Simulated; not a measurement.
# Mg (P6_3/mmc, 2 atoms in the cell): optical mode 1 E2g against strain, fitted and tested on a withheld row

System: Mg (P6_3/mmc, 2 atoms in the cell), 2 Mg in the cell. From the study “Mg (P6_3/mmc, 2 atoms in the cell): modes against uniaxial strain along c”.

Method: DFT PBEsol, scalar-relativistic, plane waves, PAW; PAW set soft_1. Settings shared by all rows: cutoff 420 eV, 15×15×8 k-mesh. These are harmonic frequencies at zero temperature: anharmonic shifts, linewidths and thermal expansion are left out. The PAW files were made for PBE; the program adapts parts of them to the functional of the run, but their partial waves stay those of PBE, an approximation that was not tested in this session. Only the zone centre was solved, so an instability at another wavevector cannot show here.

Optical modes are counted from below at rest and tracked from member to member by their patterns, and modes that stay within 0.3 cm⁻¹ of each other stand once; labels, where given, are those at rest; the edges not held and the atoms are relaxed in each cell; all runs use 15×15×8 k points and Methfessel-Paxton smearing of 0.2 eV.

Results; the value marked ? is withheld:

```
strain (%)  optical mode 1 E2g (cm⁻¹)
        -4                     147.44
        -3                     143.21
        -2                     139.01
        -1                     134.93
         0                     131.02
         1                     127.22
         2                     123.53
         3                     119.96
         4                          ?
```

Fit the rows given and predict the optical mode 1 E2g at strain = 4 %.

**Law.** A mode that keeps its pattern shifts smoothly with strain, linearly at first; a cubic holds the slope and its change. In symbols, ω = c0 + c1 x + c2 x² + c3 x³, x in %, with optical mode 1 E2g in cm⁻¹.

**Fit.** Least squares on 8 rows gives c0 = 131.021, c1 = -3.8754, c2 = 0.061255 and c3 = 7.5758e-4.

| strain (%) | computed | fit | computed − fit |
| --- | --- | --- | --- |
| -4 | 147.44 | 147.454 | -0.014 |
| -3 | 143.21 | 143.178 | 0.032 |
| -2 | 139.01 | 139.011 | -0.001 |
| -1 | 134.93 | 134.957 | -0.027 |
| 0 | 131.02 | 131.021 | -0.001 |
| 1 | 127.22 | 127.208 | 0.012 |
| 2 | 123.53 | 123.521 | 0.009 |
| 3 | 119.96 | 119.967 | -0.007 |

At zero strain the mode shifts by -3.88 cm⁻¹, or -2.96 %, for each percent of strain.

**Prediction.** At strain = 4 % the law predicts 116.548 cm⁻¹. The computed value is 116.52 cm⁻¹, 0.028 below the prediction (under 0.1 % of it). The row lies beyond the fitted rows, so this is an extrapolation. The miss is 1.7 times the rms residual of the fit, 0.017.

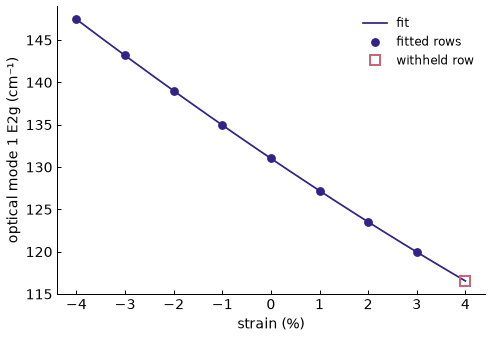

The rows, the fitted law and the withheld row.

Measured cost of this study's runs, whether or not they are used above (PBEsol, Mg, 2 atoms, k-mesh 15×15×8, cutoff 420 eV), all on 4 threads of Intel Xeon Platinum 8488C (Sapphire Rapids), shared host:

| run | runs | wall time |
| --- | --- | --- |
| cell relaxation | 10 | 3.3 to 8.1 s each |
| DFPT phonons | 9 | 8.8 to 11 s each |

[Logs are printed without paths, hosts, clocks, repeated set-up lines and the standing remarks that a program may print on its own settings, such as how far it seeks lower states.]

[Hosts, paths, dates, database ids (printed as entryN), source tags and the programs' standing remarks are cut or masked in the printed files.]
